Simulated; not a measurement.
# Ti2Ga: which structure is lowest, part 4 of 4

Which of 2 starting structures gives the lowest energy for Ti2Ga? Each is relaxed alike.

DFT PBE, scalar-relativistic, plane waves, PAW.

## (7) Full relaxation (candidate B)

input.yaml

```yaml
crystal:
  lattice:
    - [1.4713717089, 0.8494968522, 6.8095724436]
    - [-1.4713717089, 0.8494968522, 6.8095724436]
    - [0.0, -1.6989937044, 6.8095724436]
  atoms:
    - { symbol: Ti, position: [0.7787122464, 0.7787122464, 0.7787122464] }
    - { symbol: Ti, position: [0.2212877536, 0.2212877536, 0.2212877536] }
    - { symbol: Ga, position: [0.0, 0.0, 0.0] }
basis:
  ecutwfc: 420
kpoints:
  mp_grid: { grid: [18, 18, 18] }
hamiltonian:
  xc: pbe
scf:
  occupations: { method: gaussian, width: 0.1 }
output:
  forces: true
  stress: true
  eigenvalues: true
relax:
  adjacent_minimum: "off"
  f_tol: 0.01
  max_steps: 80
  cell: { stress_tol: 0.05 }
```

Command:

```
dft run input.yaml --threads 1 --pin off --max-ram 2560MiB --backend cpu --events-out ev --progress --plain --runs-dir out
```

The log of the run:

```text
Warning: RAYON_NUM_THREADS=1 ignored (pool sized by the plan → 1); use --threads N
basis.fft_grid_basis auto: the FFT boxes are laid along the combinations [[1, 0, -1], [0, 1, -1], [0, 0, 1]] of the cell's own vectors, 2.943, 2.943 and 7.018 Å long. The dense box has 20×20×48 points. Along the cell's own vectors, as sized, it would have 48×48×48, 5.76 times as many. Of the 12 symmetry operations that the crystal satisfies within crystal.symmetry.tolerance (time reversal apart; of a slab, those that keep its plane) the dense box along the cell's own vectors carries 12, and the one as laid loses 8 of those. basis.fft_grid_basis: typed keeps the cell's own vectors: state it where this run's energies or levels are differenced outside the engine with another run's, or held beside a run that keeps those vectors.
Engine: dft, aarch64-unknown-linux-gnu
Pseudopotentials: kind: paw
Pseudopotential: Ti, paw, valence charge 12, recommended cutoff 420 eV (normal), Ti.paw
Pseudopotential: Ga, paw, valence charge 13, recommended cutoff 420 eV (normal), Ga.paw
Functional definition: PBE
  parameter kappa = 0.804
  parameter beta = 0.06672455060314922
  exchange = pbe_x(kappa = kappa, mu = beta*pi^2/3)
  correlation = pbe_c(beta = beta)
Crystal: 3 atoms, lattice volume = 51.069 Å³
Basis set: ecut = 420 eV, 989 PW (Γ), FFT grids on a1−a3, a2−a3, a3, exchange–correlation on 40×40×96 points (8 copies of the dense FFT grid, shifted against one another)
Bands: 23, of which v1, the nominal top of the filled ones, is band 19 counted from 1 (18 counted from 0)
Symmetry: 12 space group operations
Space group: R-3m (ITA 166), of the structure as read, at distance tolerance 3.7e-5 Å
k-points: 580 of 5832
Non-local potential: Ti, projectors of the file, l = 0: 3, l = 1: 2, l = 2: 3, l = 3: 1
Non-local potential: Ga, projectors of the file, l = 0: 2, l = 1: 2, l = 2: 3, l = 3: 1
PAW form: soft (Blöchl's): semilocal exchange-correlation on the pseudo side does not see the compensation charge
PAW one-centre angular grid: Ti, 590 points (default); XC on 64 Gauss nodes
PAW one-centre angular grid: Ga, 590 points (default); XC on 64 Gauss nodes
Initial density: superposition of atomic densities (neutral atoms: chi_scale 0, normalization atom), corrected by the library's trained network
Initial wavefunctions: pseudopotential atomic-orbital guess
Functional: x = pbe(κ = 0.804, μ = 0.2195149727645171), c = pbe(β = 0.06672455060314922)
SCF iter   1: F=—  HF=-8782.931811 eV  |F-HF|=—  |Δ(HF+E_count)|=         —  Δρ=6.02e-3  dr2=1.15e-2  ethr=1.77e-3  ⟨swp⟩=4.7  Hψ=48304  notcnv=0
preconditioner: auto → Kerker (q_TF=auto, 2.586 Å⁻¹)  [metal: Δε(μ)=0.008 eV  Ē_g=9.428 eV  σ=0.100 eV  W_gap=0.04  n_scr=16 (ndim 8)  ℏωp=23.8 eV  f_vac=0.000  D(μ)=2.73/eV (n_scr^D=30)]
SCF iter   2: F=—  HF=-8782.931290 eV  |F-HF|=—  |Δ(HF+E_count)|=   5.20e-4  Δρ=3.36e-3  dr2=4.05e-3  ethr=3.11e-5  ⟨swp⟩=1.0  Hψ=17980  notcnv=0
SCF iter   3: F=—  HF=-8782.931353 eV  |F-HF|=—  |Δ(HF+E_count)|=   6.27e-5  Δρ=5.69e-4  dr2=2.27e-4  ethr=1.09e-5  ⟨swp⟩=2.1  Hψ=15420  notcnv=0
SCF iter   4: F=—  HF=-8782.931357 eV  |F-HF|=—  |Δ(HF+E_count)|=   3.59e-6  Δρ=2.78e-4  dr2=2.27e-5  ethr=6.13e-7  ⟨swp⟩=2.0  Hψ=19155  notcnv=0
SCF iter   5: F=—  HF=-8782.931294 eV  |F-HF|=—  |Δ(HF+E_count)|=   6.23e-5  Δρ=9.07e-5  dr2=2.60e-6  ethr=6.15e-8  ⟨swp⟩=2.0  Hψ=17915  notcnv=0
SCF iter   6: F=—  HF=-8782.931294 eV  |F-HF|=—  |Δ(HF+E_count)|=   1.74e-7  Δρ=1.83e-5  dr2=1.15e-7  ethr=7.03e-9  ⟨swp⟩=2.0  Hψ=18847  notcnv=0
SCF iter   7: F=-8782.931294 eV  HF=-8782.931294 eV  |F-HF|=6.77e-10  |Δ(HF+E_count)|=   2.34e-8  Δρ=3.86e-6  dr2=4.81e-9  ethr=2.70e-10  ⟨swp⟩=4.3  Hψ=42317  notcnv=0
SCF 1 converged in 7 iterations: F = -8782.931294 eV  dr2 = 4.81e-9
relax step   1: F+E_penalty+E_count = -8782.93129443 eV  Δ(F+E_penalty+E_count) = +0.000e0 eV  max|allowed force component| = 3.108e-2 eV/Å  Δτ_max = 0.0000 Å  P = -0.053 GPa  Ω = 51.069 Å³  (7 SCF iters, dr2 threshold 1.00e-7 eV, accepted)
Crystal: 3 atoms, lattice volume = 51.196 Å³
Initial density: handed on by an earlier stage of this run
Initial wavefunctions: those handed on with the density
iter 1 solved again at ethr=4.11e-6 eV; its pass at ethr=3.10e-3 eV (dr2=1.52e-3 eV) is discarded
SCF iter   1: F=—  HF=-8782.934636 eV  |F-HF|=—  |Δ(HF+E_count)|=         —  Δρ=1.65e-3  dr2=1.44e-3  ethr=4.11e-6  ⟨swp⟩=2.0  Hψ=85667  notcnv=0
preconditioner: auto → Kerker (q_TF=auto, 2.585 Å⁻¹)  [metal: Δε(μ)=0.004 eV  Ē_g=9.372 eV  σ=0.100 eV  W_gap=0.02  n_scr=16 (ndim 8)  ℏωp=23.8 eV  f_vac=0.000  D(μ)=2.69/eV (n_scr^D=30)]
SCF iter   2: F=—  HF=-8782.934389 eV  |F-HF|=—  |Δ(HF+E_count)|=   2.47e-4  Δρ=8.80e-4  dr2=5.23e-4  ethr=3.88e-6  ⟨swp⟩=1.0  Hψ=13340  notcnv=0
SCF iter   3: F=—  HF=-8782.934285 eV  |F-HF|=—  |Δ(HF+E_count)|=   1.04e-4  Δρ=1.43e-4  dr2=1.88e-5  ethr=1.41e-6  ⟨swp⟩=2.0  Hψ=15380  notcnv=0
SCF iter   4: F=—  HF=-8782.934241 eV  |F-HF|=—  |Δ(HF+E_count)|=   4.34e-5  Δρ=1.09e-4  dr2=4.94e-6  ethr=5.08e-8  ⟨swp⟩=2.1  Hψ=19604  notcnv=0
SCF iter   5: F=—  HF=-8782.934238 eV  |F-HF|=—  |Δ(HF+E_count)|=   3.44e-6  Δρ=2.66e-5  dr2=3.17e-7  ethr=1.34e-8  ⟨swp⟩=2.0  Hψ=18530  notcnv=0
SCF iter   6: F=-8782.934238 eV  HF=-8782.934238 eV  |F-HF|=3.14e-9  |Δ(HF+E_count)|=   2.35e-8  Δρ=5.47e-6  dr2=1.47e-8  ethr=8.11e-10  ⟨swp⟩=4.6  Hψ=50789  notcnv=0
SCF 2 converged in 6 iterations: F = -8782.934238 eV  dr2 = 1.47e-8
relax step   2: F+E_penalty+E_count = -8782.93423767 eV  Δ(F+E_penalty+E_count) = -2.943e-3 eV  max|allowed force component| = 1.045e-2 eV/Å  Δτ_max = 0.0060 Å  P = -0.131 GPa  Ω = 51.196 Å³  energy of the carried Pulay correction = -2.271e-5 eV  (6 SCF iters, dr2 threshold 3.00e-7 eV, accepted)
Crystal: 3 atoms, lattice volume = 51.098 Å³
iter 1 solved again at ethr=3.61e-7 eV; its pass at ethr=3.10e-3 eV (dr2=1.34e-4 eV) is discarded
SCF iter   1: F=—  HF=-8782.935641 eV  |F-HF|=—  |Δ(HF+E_count)|=         —  Δρ=5.85e-4  dr2=2.11e-4  ethr=3.61e-7  ⟨swp⟩=2.6  Hψ=78730  notcnv=0
preconditioner: auto → Kerker (q_TF=auto, 2.585 Å⁻¹)  [metal: Δε(μ)=0.005 eV  Ē_g=9.370 eV  σ=0.100 eV  W_gap=0.03  n_scr=16 (ndim 8)  ℏωp=23.8 eV  f_vac=0.000  D(μ)=2.72/eV (n_scr^D=30)]
SCF iter   2: F=—  HF=-8782.935564 eV  |F-HF|=—  |Δ(HF+E_count)|=   7.68e-5  Δρ=3.09e-4  dr2=7.52e-5  ethr=3.61e-7  ⟨swp⟩=1.1  Hψ=13401  notcnv=0
SCF iter   3: F=—  HF=-8782.935550 eV  |F-HF|=—  |Δ(HF+E_count)|=   1.48e-5  Δρ=5.40e-5  dr2=4.04e-6  ethr=2.03e-7  ⟨swp⟩=1.9  Hψ=14551  notcnv=0
SCF iter   4: F=—  HF=-8782.935549 eV  |F-HF|=—  |Δ(HF+E_count)|=   4.34e-7  Δρ=2.43e-5  dr2=2.05e-7  ethr=1.09e-8  ⟨swp⟩=2.0  Hψ=19103  notcnv=0
iter 5 did not close the SCF: its close was put off for the readings that it lacked (scf_convergence_deferred on its scf_iter line)
SCF iter   5: F=-8782.935549 eV  HF=-8782.935549 eV  |F-HF|=4.64e-8  |Δ(HF+E_count)|=   3.41e-7  Δρ=1.16e-5  dr2=7.69e-8  ethr=5.54e-10  ⟨swp⟩=2.1  Hψ=19335  notcnv=0
SCF iter   6: F=-8782.935549 eV  HF=-8782.935549 eV  |F-HF|=3.38e-9  |Δ(HF+E_count)|=   3.86e-9  Δρ=2.24e-6  dr2=3.49e-9  ethr=2.08e-10  ⟨swp⟩=2.2  Hψ=41018  notcnv=0
SCF 3 converged in 6 iterations: F = -8782.935549 eV  dr2 = 3.49e-9
relax step   3: F+E_penalty+E_count = -8782.93554874 eV  Δ(F+E_penalty+E_count) = -1.311e-3 eV  max|allowed force component| = 2.731e-3 eV/Å  Δτ_max = 0.0016 Å  P = -0.006 GPa  Ω = 51.098 Å³  energy of the carried Pulay correction = -5.172e-6 eV  (6 SCF iters, dr2 threshold 3.00e-7 eV, accepted)
Initial wavefunctions: pseudopotential atomic-orbital guess (no wavefunctions were taken with the density)
iter 1 solved again at ethr=3.02e-9 eV; its pass at ethr=3.10e-3 eV (dr2=1.12e-6 eV) is discarded
SCF iter   1: F=—  HF=-8782.935546 eV  |F-HF|=—  |Δ(HF+E_count)|=         —  Δρ=1.82e-4  dr2=3.59e-7  ethr=3.02e-9  ⟨swp⟩=3.0  Hψ=90495  notcnv=0
preconditioner: auto → Kerker (q_TF=auto, 2.585 Å⁻¹)  [metal: Δε(μ)=0.003 eV  Ē_g=9.373 eV  σ=0.100 eV  W_gap=0.02  n_scr=16 (ndim 8)  ℏωp=23.8 eV  f_vac=0.000  D(μ)=2.72/eV (n_scr^D=30)]
SCF iter   2: F=—  HF=-8782.935543 eV  |F-HF|=—  |Δ(HF+E_count)|=   2.88e-6  Δρ=9.24e-5  dr2=9.29e-8  ethr=9.71e-10  ⟨swp⟩=1.0  Hψ=13340  notcnv=0
SCF iter   3: F=—  HF=-8782.935557 eV  |F-HF|=—  |Δ(HF+E_count)|=   1.37e-5  Δρ=1.67e-6  dr2=7.87e-10  ethr=2.51e-10  ⟨swp⟩=1.0  Hψ=13340  notcnv=0
SCF iter   4: F=—  HF=-8782.935557 eV  |F-HF|=—  |Δ(HF+E_count)|=  3.17e-10  Δρ=5.17e-7  dr2=1.07e-10  ethr=2.13e-12  ⟨swp⟩=2.0  Hψ=19149  notcnv=0
iter 5 did not close the SCF: its close was put off for the readings that it lacked (scf_convergence_deferred on its scf_iter line)
SCF iter   5: F=-8782.935557 eV  HF=-8782.935557 eV  |F-HF|=9.09e-12  |Δ(HF+E_count)|=  1.09e-11  Δρ=1.66e-7  dr2=1.67e-11  ethr=1.00e-12  ⟨swp⟩=1.0  Hψ=13340  notcnv=0
SCF iter   6: F=-8782.935557 eV  HF=-8782.935557 eV  |F-HF|=1.82e-12  |Δ(HF+E_count)|=  3.64e-12  Δρ=3.14e-8  dr2=7.40e-13  ethr=1.00e-12  ⟨swp⟩=3.8  Hψ=52608  notcnv=0
SCF 4 converged in 6 iterations: F = -8782.935557 eV  dr2 = 7.40e-13
relax step   4: F+E_penalty+E_count = -8782.93555665 eV  Δ(F+E_penalty+E_count) = -7.908e-6 eV  max|allowed force component| = 2.667e-3 eV/Å  Δτ_max = 0.0000 Å  P = -0.005 GPa  Ω = 51.098 Å³  stress off target by 8.41e-3 GPa  SCF on the basis re-selected at this cell (its energy is not comparable with the rows above)  (6 SCF iters)
basis re-selected at this cell: Δ(F+E_penalty+E_count) = -7.908e-6 eV, ΔP = +0.000 GPa vs the last step (what re-selecting the basis moved, of the pressure what is left beyond the Pulay correction that the steps carried, after the strain that the cell walked since its last selection, with what the two solves' SCF thresholds leave and, on support functions, any second-order correction that the steps lacked; it is no measure of the basis error at this ecutwfc). This SCF's stress stands 8.41e-3 GPa from its target on what of the cell is left free (relax.cell.stress_tol is 5.00e-2 GPa) and its largest allowed force component is 2.67e-3 eV/Å (relax.f_tol is 1.00e-2 eV/Å): within both
SCF converged after 6 iterations
Free energy (F): -8782.935557 eV
Harris-Foulkes:  -8782.935557 eV  (|F-HF|=1.82e-12)
Internal energy: -8782.921972 eV  (E = F + TS)
E sigma→0 (E₀):  -8782.928764 eV
Entropy (-TS):   -0.013584 eV (-4.528 meV/atom)
Fermi energy:    12.779698 eV
--- Per-component energies (eV) ---
  E_band       = -325.015355
  E_kinetic    = 660.329557
  E_local      = -3323.500298  (includes V_loc(G=0)·N_el)
  E_nonlocal   = 438.346900
  E_hartree    = 1475.346086
  E_xc         = -264.937142
  E_vxc        = -302.987455  (∫ρ·V_xc dr)
  E_paw        = -4081.051617  (= ΣΔE_a)
  E_vpaw       = -747.896377  (= ΣTr[D̂ρ^β])
  E_aug_tail   = 0.000131  (compensation charges beyond the density's cutoff)
  E_ewald      = -3687.455588
  E_smearing   = -0.013584  (= −TS)
  E_closure    = -0.000000  (closes the sum)
  Σ components = -8782.935557   (vs F -8782.935557, Δ=0.00e0)
--- Forces (eV/Å), atoms counted from 1 ---
  atom   1  Ti    -0.00000000    -0.00000000     0.00266693
  atom   2  Ti     0.00000000     0.00000000    -0.00266693
  atom   3  Ga     0.00000000    -0.00000000    -0.00000000
  max |Σ_I F_I| component: 1.73e-18 eV/Å
--- Stress (GPa, compression-positive) ---
       -0.008406       0.000000       0.000000
        0.000000      -0.008406       0.000000
       -0.000000       0.000000       0.001344
  P = ⅓ Tr σ = -0.0052 GPa (-0.052 kbar)
--- Band table (eV; the first three rows and the last of 580) ---
  k-point 0: bands = ["-44.1231", "-44.0299", "-20.6113", "-20.1813", "-20.1119", "-20.1119", "-20.0400", "-20.0400", "-1.8553", "-1.8553", "-1.8195", "-1.6596", "-1.6596", "3.1556", "8.4513", "8.6811", "11.6970", "13.4065", "13.4065", "13.5415", "13.5957", "13.5957", "14.8313"]
  k-point 1: bands = ["-44.1205", "-44.0286", "-20.6073", "-20.1910", "-20.1163", "-20.1159", "-20.0526", "-20.0421", "-1.8577", "-1.8488", "-1.8141", "-1.6646", "-1.6605", "3.2258", "8.4916", "8.7838", "11.7196", "13.3373", "13.4606", "13.4975", "13.5617", "13.6346", "14.7995"]
  k-point 2: bands = ["-44.1130", "-44.0247", "-20.5960", "-20.2222", "-20.1273", "-20.1263", "-20.0879", "-20.0484", "-1.8662", "-1.8300", "-1.7972", "-1.6790", "-1.6634", "3.4362", "8.6398", "9.0499", "11.7766", "13.1494", "13.3797", "13.4734", "13.6152", "13.7414", "14.7242"]
  k-point 579: bands = ["-44.1231", "-44.0300", "-20.6084", "-20.1846", "-20.1118", "-20.1118", "-20.0401", "-20.0401", "-1.8552", "-1.8552", "-1.8193", "-1.6596", "-1.6596", "3.3033", "6.9994", "10.3088", "11.9112", "13.4469", "13.4469", "13.5159", "13.5941", "13.5941", "14.7706"]
--- Relaxed structure (3 steps of the walk, 3 accepted, 1 SCFs on fresh bases) ---
  F+E_penalty+E_count = -8782.93555665 eV   max|allowed force component| = 2.667e-3 eV/Å   (the final SCF, on the basis selected at the relaxed cell)
  cell:  # Å, volume = 51.0977 Å³
    - [1.4793383014050494, 0.8540963665387288, 6.740242735818506]
    - [-1.4793383014050494, 0.8540963665387288, 6.740242735818506]
    - [-6.242845209635746e-33, -1.7081927330774576, 6.740242735818506]
  atoms:
    - { symbol: Ti, position: [0.7784975343278396, 0.7784975343278396, 0.7784975343278396] }
    - { symbol: Ti, position: [0.2215024656721604, 0.2215024656721604, 0.2215024656721604] }
    - { symbol: Ga, position: [2.8305309104606923e-20, 2.83053091046069e-20, 2.830530910460693e-20] }
```

Run time: 2.4 min. Hardware: 1 thread of Arm Neoverse V2, shared host; peak memory 0.8 GiB.

Relaxation path:

| step | energy from step 1 (eV/cell) | largest force component (eV/Å) | pressure (GPa) | volume (Å³) |
| --- | --- | --- | --- | --- |
| 1 | 0.0000 | 0.0311 | -0.05 | 51.07 |
| 2 | -0.0029 | 0.0104 | -0.13 | 51.20 |
| 3 | -0.0043 | 0.0027 | -0.01 | 51.10 |
| 4 | -0.0043 | 0.0027 | -0.01 | 51.10 |

Step 1 is the start. Step 4 repeats the geometry before it on a plane-wave basis chosen anew for that cell, so its energy need not be comparable with the rows above.

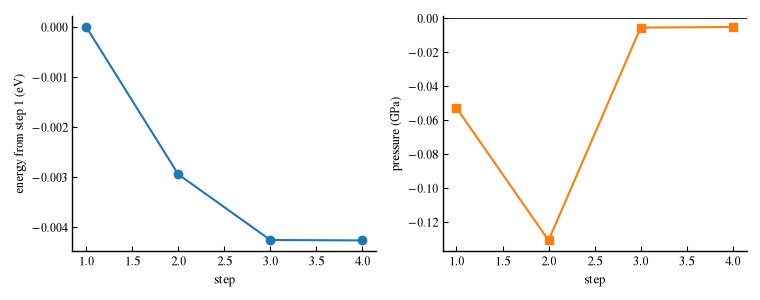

Energy and pressure along the relaxation.

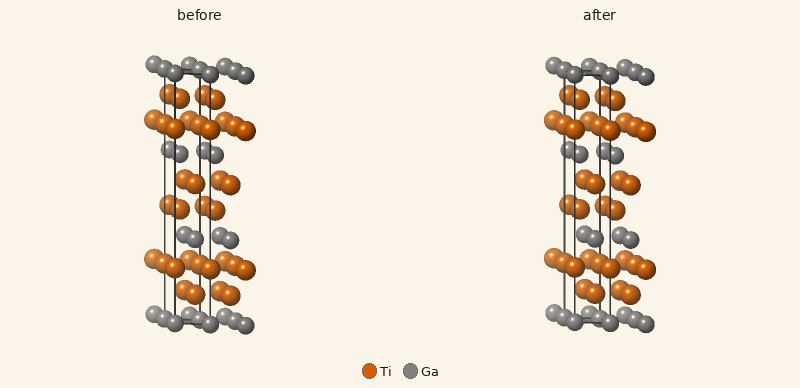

Before and after, at one scale.

Lengths and angles in the start's conventional setting:

|  | before | after | change |
| --- | --- | --- | --- |
| a (Å) | 2.943 | 2.959 | +0.5 % |
| b (Å) | 2.943 | 2.959 | +0.5 % |
| c (Å) | 20.429 | 20.221 | -1.0 % |
| volume (Å³/atom) | 17.02 | 17.03 | +0.1 % |
| shortest distance (Å) | 2.805 | 2.799 | -0.2 % |
| space group (0.01 Å) | R-3m | R-3m | same |

Forces and stress were held to the start's 12 operations: a distortion of lower symmetry was not tested.

## (8) Changing settings: n_extra_bands 8

input.yaml

```yaml
crystal:
  lattice:
    - [1.4793383014, 0.8540963665, 6.7402427358]
    - [-1.4793383014, 0.8540963665, 6.7402427358]
    - [0.0, -1.7081927331, 6.7402427358]
  atoms:
    - { symbol: Ti, position: [0.7784975343, 0.7784975343, 0.7784975343] }
    - { symbol: Ti, position: [0.2215024657, 0.2215024657, 0.2215024657] }
    - { symbol: Ga, position: [0.0, 0.0, 0.0] }
basis:
  ecutwfc: 420
kpoints:
  mp_grid: { grid: [18, 18, 18] }
hamiltonian:
  xc: pbe
scf:
  occupations: { method: gaussian, width: 0.1 }
  n_extra_bands: 8
output:
  forces: true
  eigenvalues: true
  stress: true
```

Command:

```
dft run input.yaml --threads 1 --pin off --max-ram 2560MiB --backend cpu --events-out ev --progress --plain --runs-dir out
```

The log of the run (excerpt; [...] marks lines left out):

```text
Warning: RAYON_NUM_THREADS=1 ignored (pool sized by the plan → 1); use --threads N
[...]
scf.n_extra_bands = 8 over 19 filled bands (N_el = 37.0): the run solves 27 bands
[...]
[... 4 set-up lines as earlier in the session ...]
[...]
Crystal: 3 atoms, lattice volume = 51.098 Å³
[...]
Fermi energy:    12.779705 eV
[...]
--- Forces (eV/Å), atoms counted from 1 ---
  atom   1  Ti    -0.00000000    -0.00000000     0.00262551
  atom   2  Ti     0.00000000     0.00000000    -0.00262551
  atom   3  Ga    -0.00000000     0.00000000     0.00000000
[...]
--- Stress (GPa, compression-positive) ---
       -0.008361       0.000000       0.000000
        0.000000      -0.008361      -0.000000
        0.000000      -0.000000       0.001487
  P = ⅓ Tr σ = -0.0051 GPa (-0.051 kbar)
--- Band table (eV; the first three rows and the last of 580) ---
[... band rows left out ...]
[...]
```

It took 32 s on 1 thread of Arm Neoverse V2, shared host; peak memory 0.81 GiB.

| run | ending | energy change | pressure (GPa) | gap (eV) | force (eV/Å) | cycles | time |
| --- | --- | --- | --- | --- | --- | --- | --- |
| step 7 | converged | 0 | 0.0 | 0.00 | 0.00 | - | 2.4 min |
| variant | converged | 0.0 meV/atom | 0.0 | 0.00 | 0.00 | 7 | 32 s |

The changed band count doesn't alter the result here (within 0.5 meV/atom).

## (9) What came out

This closing draws on all 4 parts.

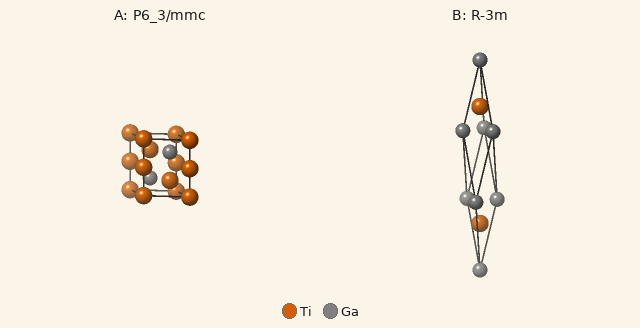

The relaxed structures, one cell each, at one scale.

Formation energies count from the elements, computed with the same settings in runs not shown here.

| candidate | start | space group at the end | atoms | volume (Å³/atom) | energy above the lowest (meV/atom) | gap on the mesh (eV) | formation energy (eV/atom) |
| --- | --- | --- | --- | --- | --- | --- | --- |
| A | structure reported for this formula (P6_3/mmc, No. 194) | P6_3/mmc | 6 | 16.20 | 0.0 | 0.00 | -0.403 |
| B | cadmium chloride type (R-3m, No. 166) | R-3m | 3 | 17.03 | 211.6 | 0.00 | -0.192 |

In words: A (P6_3/mmc) is lowest, 212 meV/atom under B. The ranking holds among these candidates alone. With -0.40 eV/atom the lowest lies under the elements, which doesn't yet make it stable against other compounds of them.
